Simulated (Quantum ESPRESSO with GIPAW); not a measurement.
# How far the functional moves the shieldings of BaLiF₃

BaLiF₃ (space group Pm3̄m, No. 221). The magnetic shielding tensors come from the GIPAW calculations (LDA, PBEsol and Wu-Cohen, Quantum ESPRESSO), with the atoms as given. Atoms, cutoff and mesh are the same in all of them. The shieldings leave out the macroscopic shape term, which is the same for all sites.

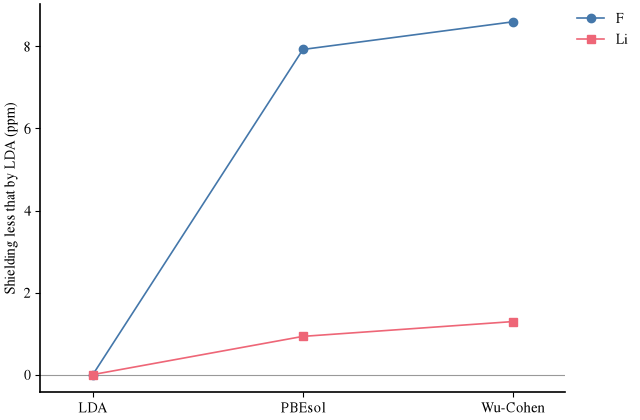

```
site                            neighbours  LDA (ppm)  PBEsol (ppm)  Wu-Cohen (ppm)
   F  two Li and four Ba at 1.99 to 2.82 Å      211.7         219.6           220.3
  Li                       six F at 1.99 Å      77.52         78.45           78.81
```

F answers more to the functional: its shielding spans 8.6 ppm, that of Li only 1.3 ppm. Shieldings of different functionals shouldn't be mixed: a shift needs its reference from the same one.

Wall times in the study that this comes from, which may hold more runs than are used here (BaLiF3, 5 atoms, k-mesh 4×4×4, cutoff 55 Ry), all on 4 MPI ranks of Intel Xeon Platinum 8488C (Sapphire Rapids), shared host:

| program | run | level | wall time |
| --- | --- | --- | --- |
| Quantum ESPRESSO's pw.x | SCF | PBEsol | 10 s |
| Quantum ESPRESSO's gipaw.x | NMR shieldings | PBEsol | 22 s |
| Quantum ESPRESSO's pw.x | SCF | LDA | 9.3 s |
| Quantum ESPRESSO's gipaw.x | NMR shieldings | LDA | 37 s |
| Quantum ESPRESSO's pw.x | SCF | Wu-Cohen | 10 s |
| Quantum ESPRESSO's gipaw.x | NMR shieldings | Wu-Cohen | 22 s |

Each time is that of one step. Some steps read the files of earlier runs, which need not all be listed here.

[This study's Quantum ESPRESSO runs used a patched development version (8.0dev).]
